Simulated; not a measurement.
# Ta2Sn2O7 (Stannomicrolite): relaxation and properties, part 2 of 3

The task, for Ta2Sn2O7 (Stannomicrolite): relax cell and atoms.

DFT PBE, scalar-relativistic, plane waves, PAW.

### Step 3. Rough relaxation on the coarse mesh

input.yaml reads:

```yaml
crystal:
  lattice:
    - [0.0, 5.235, 5.235]
    - [5.235, 0.0, 5.235]
    - [5.235, 5.235, 0.0]
  atoms:
    - { symbol: Ta, position: [0.125, 0.125, 0.125] }
    - { symbol: Ta, position: [0.625, 0.125, 0.125] }
    - { symbol: Ta, position: [0.125, 0.125, 0.625] }
    - { symbol: Ta, position: [0.125, 0.625, 0.125] }
    - { symbol: Sn, position: [0.625, 0.625, 0.625] }
    - { symbol: Sn, position: [0.125, 0.625, 0.625] }
    - { symbol: Sn, position: [0.625, 0.625, 0.125] }
    - { symbol: Sn, position: [0.625, 0.125, 0.625] }
    - { symbol: O, position: [0.5, 0.5, 0.5] }
    - { symbol: O, position: [0.75, 0.75, 0.75] }
    - { symbol: O, position: [0.8, 0.2, 0.2] }
    - { symbol: O, position: [0.45, 0.05, 0.45] }
    - { symbol: O, position: [0.2, 0.8, 0.8] }
    - { symbol: O, position: [0.05, 0.45, 0.05] }
    - { symbol: O, position: [0.2, 0.8, 0.2] }
    - { symbol: O, position: [0.45, 0.45, 0.05] }
    - { symbol: O, position: [0.8, 0.2, 0.8] }
    - { symbol: O, position: [0.05, 0.05, 0.45] }
    - { symbol: O, position: [0.45, 0.05, 0.05] }
    - { symbol: O, position: [0.2, 0.2, 0.8] }
    - { symbol: O, position: [0.05, 0.45, 0.45] }
    - { symbol: O, position: [0.8, 0.8, 0.2] }
basis:
  ecutwfc: 420
kpoints:
  mp_grid: { grid: [4, 4, 4] }
hamiltonian:
  xc: pbe
scf:
  occupations: { method: gaussian, width: 0.1 }
output:
  forces: true
  stress: true
  eigenvalues: true
relax:
  adjacent_minimum: "off"
  f_tol: 0.05
  max_steps: 80
  cell: { stress_tol: 0.5 }
```

Launch:

```
dft run input.yaml --threads 8 --pin off --max-ram 22528MiB --backend cpu --events-out ev --progress --plain --runs-dir out
```

Output:

```text
Warning: RAYON_NUM_THREADS=8 ignored (pool sized by the plan → 8); use --threads N
Engine: dft, x86_64-unknown-linux-gnu
Pseudopotentials: kind: paw
Pseudopotential: Ta, paw, valence charge 13, recommended cutoff 420 eV (normal), Ta.paw
Pseudopotential: Sn, paw, valence charge 14, recommended cutoff 420 eV (normal), Sn.paw
Pseudopotential: O, paw, valence charge 6, recommended cutoff 420 eV (normal), O.paw
Functional definition: PBE
  parameter kappa = 0.804
  parameter beta = 0.06672455060314922
  exchange = pbe_x(kappa = kappa, mu = beta*pi^2/3)
  correlation = pbe_c(beta = beta)
Crystal: 22 atoms, lattice volume = 286.933 Å³
Basis set: ecut = 420 eV, 5601 PW (Γ), exchange–correlation on 100×100×100 points (8 copies of the dense FFT grid, shifted against one another)
Bands: 118, of which v1, the nominal top of the filled ones, is band 96 counted from 1 (95 counted from 0)
Symmetry: 48 space group operations
Space group: Fd-3m (ITA 227), of the structure as read, at distance tolerance 6.6e-5 Å
k-points: 8 of 64
Non-local potential: Ta, projectors of the file, l = 0: 3, l = 1: 2, l = 2: 2, l = 3: 1
Non-local potential: Sn, projectors of the file, l = 0: 2, l = 1: 2, l = 2: 2, l = 3: 2
Non-local potential: O, projectors of the file, l = 0: 2, l = 1: 2, l = 2: 1
PAW form: soft (Blöchl's): semilocal exchange-correlation on the pseudo side does not see the compensation charge
PAW one-centre angular grid: Ta, 590 points (default); XC on 64 Gauss nodes
PAW one-centre angular grid: Sn, 590 points (default); XC on 64 Gauss nodes
PAW one-centre angular grid: O, 110 points (default); XC on 64 Gauss nodes
Initial density: superposition of atomic densities (neutral atoms: chi_scale 0, normalization atom), corrected by the library's trained network
Initial wavefunctions: pseudopotential atomic-orbital guess
Functional: x = pbe(κ = 0.804, μ = 0.2195149727645171), c = pbe(β = 0.06672455060314922)
SCF iter   1: F=—  HF=-71782.655846 eV  |F-HF|=—  |Δ(HF+E_count)|=         —  Δρ=7.91e-3  dr2=3.03e-1  ethr=1.77e-3  ⟨swp⟩=6.0  Hψ=3810  notcnv=0  defer=3
preconditioner: auto → Resta (q_TF=auto, 2.552 Å⁻¹)  ε∞=4.6  [insulator: Δε(μ)=1.187 eV  Ē_g=14.517 eV  σ=0.100 eV  W_gap=1.00  n_scr=64 (ndim 8)  ℏωp=27.7 eV  f_vac=0.028  D(μ)=0.00/eV (n_scr^D=0)  ε∞_Penn≈4.6]
SCF iter   2: F=—  HF=-71782.600019 eV  |F-HF|=—  |Δ(HF+E_count)|=   5.58e-2  Δρ=4.70e-3  dr2=4.20e-2  ethr=1.58e-4  ⟨swp⟩=2.0  Hψ=1472  notcnv=0  defer=55
SCF iter   3: F=—  HF=-71782.592945 eV  |F-HF|=—  |Δ(HF+E_count)|=   7.07e-3  Δρ=1.78e-3  dr2=1.42e-2  ethr=2.19e-5  ⟨swp⟩=2.0  Hψ=1216  notcnv=0  defer=55
SCF iter   4: F=—  HF=-71782.590636 eV  |F-HF|=—  |Δ(HF+E_count)|=   2.31e-3  Δρ=7.67e-4  dr2=1.68e-3  ethr=7.40e-6  ⟨swp⟩=2.0  Hψ=1027  notcnv=0  defer=55
SCF iter   5: F=—  HF=-71782.590507 eV  |F-HF|=—  |Δ(HF+E_count)|=   1.29e-4  Δρ=3.81e-4  dr2=3.88e-4  ethr=8.76e-7  ⟨swp⟩=2.1  Hψ=1243  notcnv=0  defer=55
SCF iter   6: F=—  HF=-71782.590483 eV  |F-HF|=—  |Δ(HF+E_count)|=   2.39e-5  Δρ=9.81e-5  dr2=2.09e-5  ethr=2.02e-7  ⟨swp⟩=2.0  Hψ=1244  notcnv=0  defer=55
SCF iter   7: F=—  HF=-71782.590322 eV  |F-HF|=—  |Δ(HF+E_count)|=   1.61e-4  Δρ=2.21e-5  dr2=1.59e-6  ethr=1.09e-8  ⟨swp⟩=2.0  Hψ=1262  notcnv=0  defer=60
SCF iter   8: F=—  HF=-71782.590325 eV  |F-HF|=—  |Δ(HF+E_count)|=   2.23e-6  Δρ=5.94e-6  dr2=1.19e-7  ethr=8.27e-10  ⟨swp⟩=2.0  Hψ=1254  notcnv=0  defer=62
SCF iter   9: F=-71782.590325 eV  HF=-71782.590325 eV  |F-HF|=5.59e-9  |Δ(HF+E_count)|=   2.39e-7  Δρ=1.42e-6  dr2=6.56e-9  ethr=5.21e-11  ⟨swp⟩=10.5  Hψ=3886  notcnv=0
SCF 1 converged in 9 iterations: F = -71782.590325 eV  dr2 = 6.56e-9
relax step   1: F+E_penalty+E_count = -71782.59032481 eV  Δ(F+E_penalty+E_count) = +0.000e0 eV  max|allowed force component| = 1.107e0 eV/Å  Δτ_max = 0.0000 Å  P = +6.656 GPa  Ω = 286.933 Å³  (9 SCF iters, dr2 threshold 1.00e-7 eV, accepted)
[... 15 lines left out ...]
relax step   2: F+E_penalty+E_count = -71783.59810853 eV  Δ(F+E_penalty+E_count) = -1.008e0 eV  max|allowed force component| = 1.998e-1 eV/Å  Δτ_max = 0.1735 Å  P = -4.933 GPa  Ω = 318.253 Å³  energy of the carried Pulay correction = -1.136e-1 eV  (8 SCF iters, dr2 threshold 2.20e-6 eV, accepted)
[... 12 lines left out ...]
relax step   3: F+E_penalty+E_count = -71783.85671907 eV  Δ(F+E_penalty+E_count) = -2.586e-1 eV  max|allowed force component| = 8.820e-2 eV/Å  Δτ_max = 0.0428 Å  P = -0.720 GPa  Ω = 307.534 Å³  energy of the carried Pulay correction = -7.609e-2 eV  (7 SCF iters, dr2 threshold 2.20e-6 eV, accepted)
[... 9 lines left out ...]
relax step   4: F+E_penalty+E_count = -71783.86352905 eV  Δ(F+E_penalty+E_count) = -6.810e-3 eV  max|allowed force component| = 1.212e-2 eV/Å  Δτ_max = 0.0046 Å  P = -0.074 GPa  Ω = 306.879 Å³  energy of the carried Pulay correction = -7.375e-2 eV  (5 SCF iters, dr2 threshold 1.30e-6 eV, accepted)
[... 11 lines left out ...]
relax step   5: F+E_penalty+E_count = -71783.96933791 eV  Δ(F+E_penalty+E_count) = -1.058e-1 eV  max|allowed force component| = 1.216e-2 eV/Å  Δτ_max = 0.0000 Å  P = +0.478 GPa  Ω = 306.879 Å³  stress off target by 4.78e-1 GPa  SCF on the basis re-selected at this cell (its energy is not comparable with the rows above)  (6 SCF iters)
basis re-selected at this cell: Δ(F+E_penalty+E_count) = -1.058e-1 eV, ΔP = +0.553 GPa vs the last step (what re-selecting the basis moved, of the pressure what is left beyond the Pulay correction that the steps carried, after the strain that the cell walked since its last selection, with what the two solves' SCF thresholds leave and, on support functions, any second-order correction that the steps lacked; it is no measure of the basis error at this ecutwfc). The dense FFT grid was sized anew with the basis: this SCF ran on 54×54×54 points, the steps before it on 50×50×50, so part of this shift can come from that change (see relax.cell in the input reference). This SCF's stress stands 4.78e-1 GPa from its target on what of the cell is left free (relax.cell.stress_tol is 5.00e-1 GPa) and its largest allowed force component is 1.22e-2 eV/Å (relax.f_tol is 5.00e-2 eV/Å): within both
SCF converged after 6 iterations
Free energy (F): -71783.969338 eV
Harris-Foulkes:  -71783.969338 eV  (|F-HF|=9.28e-9)
Internal energy: -71783.969338 eV  (E = F + TS)
E sigma→0 (E₀):  -71783.969338 eV
Fermi energy:    11.129602 eV
--- Per-component energies (eV) ---
  E_band       = -1182.103084
  E_kinetic    = 4633.828982
  E_local      = -11363.413132  (includes V_loc(G=0)·N_el)
  E_nonlocal   = 592.742102
  E_hartree    = 4902.283024
  E_xc         = -3437.892532
  E_vxc        = -2516.230900  (∫ρ·V_xc dr)
  E_paw        = -52320.416003  (= ΣΔE_a)
  E_vpaw       = -2333.632078  (= ΣTr[D̂ρ^β])
  E_aug_tail   = 0.034206  (compensation charges beyond the density's cutoff)
  E_ewald      = -14791.135983
  E_smearing   = -0.000000  (= −TS)
  E_closure    = 0.000000  (closes the sum)
  Σ components = -71783.969338   (vs F -71783.969338, Δ=0.00e0)
--- Forces (eV/Å), atoms counted from 1 ---
  atom   1  Ta     0.00000000    -0.00000000    -0.00000000
  atom   2  Ta     0.00000000    -0.00000000     0.00000000
  atom   3  Ta     0.00000000    -0.00000000     0.00000000
  atom   4  Ta     0.00000000    -0.00000000     0.00000000
  atom   5  Sn     0.00000000    -0.00000000    -0.00000000
  atom   6  Sn     0.00000000    -0.00000000     0.00000000
  atom   7  Sn     0.00000000    -0.00000000     0.00000000
  atom   8  Sn     0.00000000    -0.00000000     0.00000000
  atom   9  O      0.00000000    -0.00000000    -0.00000000
  atom  10  O     -0.00000000     0.00000000     0.00000000
  atom  11  O     -0.01216005     0.00000000     0.00000000
  atom  12  O      0.00000000    -0.01216005    -0.00000000
  atom  13  O      0.01216005     0.00000000     0.00000000
  atom  14  O      0.00000000     0.01216005    -0.00000000
  atom  15  O     -0.00000000    -0.01216005     0.00000000
  atom  16  O     -0.00000000    -0.00000000    -0.01216005
  atom  17  O     -0.00000000     0.01216005     0.00000000
  atom  18  O      0.00000000    -0.00000000     0.01216005
  atom  19  O      0.01216005    -0.00000000    -0.00000000
  atom  20  O     -0.00000000     0.00000000    -0.01216005
  atom  21  O     -0.01216005    -0.00000000    -0.00000000
  atom  22  O      0.00000000     0.00000000     0.01216005
  max |Σ_I F_I| component: 1.21e-17 eV/Å
--- Stress (GPa, compression-positive) ---
        0.478356       0.000000      -0.000000
        0.000000       0.478356       0.000000
       -0.000000       0.000000       0.478356
  P = ⅓ Tr σ = 0.4784 GPa (4.784 kbar)
--- Band table (eV; the first three rows and the last of 8) ---
  k-point 0: bands = ["-59.0416", "-59.0391", "-59.0391", "-59.0391", "-25.6574", "-25.6389", "-25.6389", "-25.6389", "-25.6317", "-25.6317", "-25.5397", "-25.5397", "-25.5397", "-25.4979", "-25.4979", "-25.4979", "-10.8570", "-10.7213", "-10.7213", "-10.7189", "-10.7189", "-10.7189", "-10.6844", "-10.6844", "-10.6844", "-10.6064", "-10.6064", "-10.6064", "-10.5957", "-10.5957", "-10.5512", "-10.5512", "-10.5512", "-10.5422", "-10.5422", "-10.5422", "-9.2572", "-8.6628", "-8.6628", "-8.6628", "-8.3998", "-8.3998", "-7.6020", "-7.6020", "-7.5975", "-7.5975", "-7.5975", "-7.5906", "-6.9069", "-6.5474", "2.6782", "2.6782", "2.6782", "2.9159", "3.1425", "3.1425", "3.1425", "3.3810", "3.3810", "3.3810", "5.2908", "5.2908", "5.2908", "5.7036", "5.7156", "5.7156", "5.7156", "5.9868", "5.9868", "5.9868", "6.3450", "6.3450", "6.5870", "6.5870", "6.6397", "6.6398", "6.6398", "6.6398", "6.7628", "6.7628", "6.7628", "6.8086", "6.8086", "6.8086", "6.9809", "6.9809", "6.9809", "7.1028", "7.1028", "7.1028", "7.6580", "7.6580", "7.6580", "10.1531", "10.1531", "10.1531", "11.8916", "11.8916", "12.2595", "12.2595", "12.2595", "12.5051", "12.5051", "12.5051", "12.8339", "13.6063", "13.6063", "13.6476", "13.8207", "13.8207", "13.8207", "14.5499", "14.5499", "14.5499", "15.2683", "15.2683", "15.2683", "16.3898"]
[... 3 lines left out ...]
--- Relaxed structure (4 steps of the walk, 4 accepted, 1 SCFs on fresh bases) ---
  F+E_penalty+E_count = -71783.96933791 eV   max|allowed force component| = 1.216e-2 eV/Å   (the final SCF, on the basis selected at the relaxed cell)
  cell:  # Å, volume = 306.8787 Å³
    - [1.019074406579118e-34, 5.353595607098715, 5.353595607098715]
    - [5.353595607098715, 2.5476860164477963e-35, 5.353595607098715]
    - [5.353595607098715, 5.353595607098715, -9.42643826085684e-34]
  atoms:
    - { symbol: Ta, position: [0.12499999999999999, 0.12499999999999999, 0.12499999999999999] }
    - { symbol: Ta, position: [0.6249999999999999, 0.125, 0.125] }
    - { symbol: Ta, position: [0.12499999999999999, 0.12499999999999999, 0.6249999999999999] }
    - { symbol: Ta, position: [0.125, 0.6249999999999999, 0.125] }
    - { symbol: Sn, position: [0.6249999999999999, 0.6249999999999999, 0.6249999999999999] }
    - { symbol: Sn, position: [0.125, 0.6249999999999999, 0.6249999999999998] }
    - { symbol: Sn, position: [0.6249999999999999, 0.6249999999999999, 0.125] }
    - { symbol: Sn, position: [0.6249999999999999, 0.125, 0.6249999999999998] }
    - { symbol: O, position: [0.49999999999999994, 0.49999999999999994, 0.49999999999999994] }
    - { symbol: O, position: [0.7499999999999999, 0.7499999999999999, 0.7499999999999999] }
    - { symbol: O, position: [0.8129275453525543, 0.1870724546474457, 0.1870724546474457] }
    - { symbol: O, position: [0.43707245464744554, 0.0629275453525544, 0.4370724546474455] }
    - { symbol: O, position: [0.18707245464744582, 0.8129275453525542, 0.8129275453525542] }
    - { symbol: O, position: [0.06292754535255429, 0.43707245464744565, 0.06292754535255432] }
    - { symbol: O, position: [0.1870724546474457, 0.8129275453525543, 0.1870724546474457] }
    - { symbol: O, position: [0.43707245464744554, 0.43707245464744554, 0.0629275453525544] }
    - { symbol: O, position: [0.8129275453525542, 0.18707245464744582, 0.8129275453525542] }
    - { symbol: O, position: [0.06292754535255429, 0.06292754535255429, 0.43707245464744565] }
    - { symbol: O, position: [0.43707245464744565, 0.06292754535255429, 0.06292754535255432] }
    - { symbol: O, position: [0.18707245464744568, 0.18707245464744568, 0.8129275453525543] }
    - { symbol: O, position: [0.0629275453525544, 0.43707245464744554, 0.4370724546474455] }
    - { symbol: O, position: [0.8129275453525542, 0.8129275453525542, 0.18707245464744582] }
```

Run time: 26 s. Hardware: 8 threads of Intel Xeon at 2.70GHz, shared host; peak memory 1.7 GiB.

Step by step:

```csv
step,E - E(step 1) (eV/cell),largest force component (eV/Å),pressure (GPa),volume (Å³)
1,0.0000,1.1072,6.66,286.93
2,-1.0078,0.1998,-4.93,318.25
3,-1.2664,0.0882,-0.72,307.53
4,-1.2732,0.0121,-0.07,306.88
5,-1.3790,0.0122,0.48,306.88
```

Step 1 is the start. Step 5 repeats the geometry before it on a plane-wave basis chosen anew for that cell, so its energy need not be comparable with the rows above.

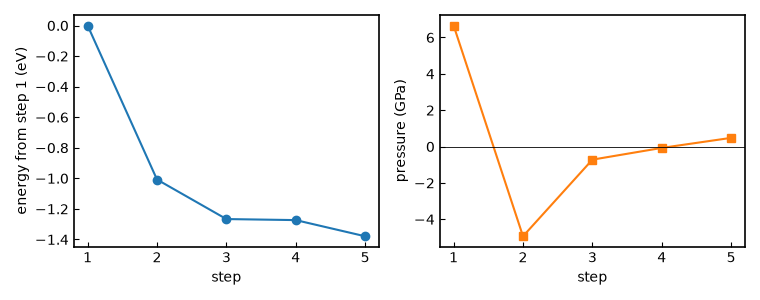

Energy and pressure along the relaxation.

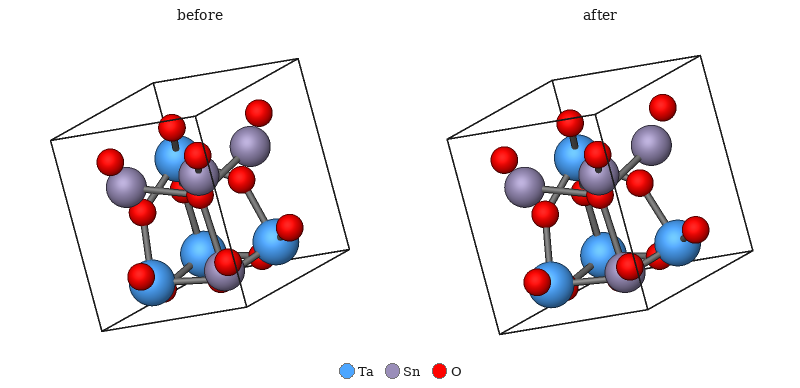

Before and after, at one scale.

|  | before | after | change |
| --- | --- | --- | --- |
| a (Å) | 7.403 | 7.571 | +2.3 % |
| b (Å) | 7.403 | 7.571 | +2.3 % |
| c (Å) | 7.403 | 7.571 | +2.3 % |
| volume (Å³/atom) | 13.04 | 13.95 | +7.0 % |
| shortest distance (Å) | 2.011 | 2.006 | -0.2 % |
| space group (0.01 Å) | Fd-3m | Fd-3m | same |

The run keeps the 48 symmetry operations of the start, so it could not have lowered the symmetry.

(Continued in part 3 of 3.)
